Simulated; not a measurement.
# Vibrational spectrum of crystalline LaIrSi₃

LaIrSi₃ in the tetragonal space group I4mm, a = 4.255 Å and c = 9.815 Å. The phonons were computed with PBEsol by density-functional perturbation theory on 4 × 4 × 4 wavevectors (a plane-wave cutoff of 420 eV and 12 × 12 × 12 k-points), at the computed lattice constants. The density of states beside it is slightly smoothed.

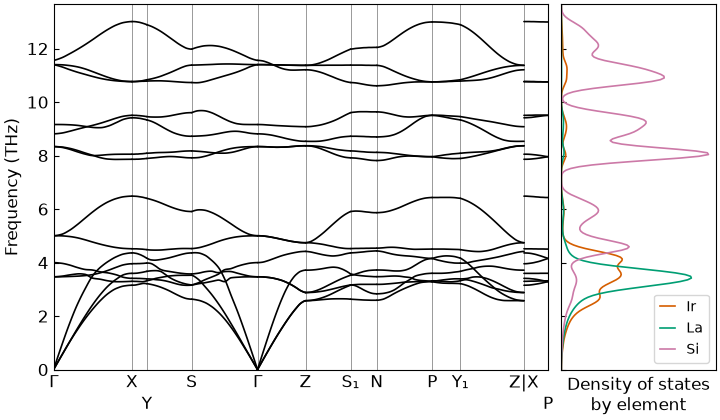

The highest frequency on these lines is 13.01 THz, at X. A gap from 6.48 to 7.82 THz parts the lower 8 branches from the upper 7. The density of states peaks near 3.48 THz; half of all modes lie below 5.85 THz. Along Γ–Z, for example, the two lowest branches coincide: they are the transverse acoustic pair, which reaches 2.58 THz at Z. With these modes the heat capacity at 300 K is 90 % of the Dulong–Petit value. The zero-point energy comes to 41 meV per atom.

The run (DFPT phonons, PBEsol, LaSi3Ir, 5 atoms, k-mesh 12×12×12, cutoff 420 eV, q-mesh 4×4×4) took 23 s on 1 × NVIDIA GB200 with 16 threads of Arm Neoverse V2, shared host.
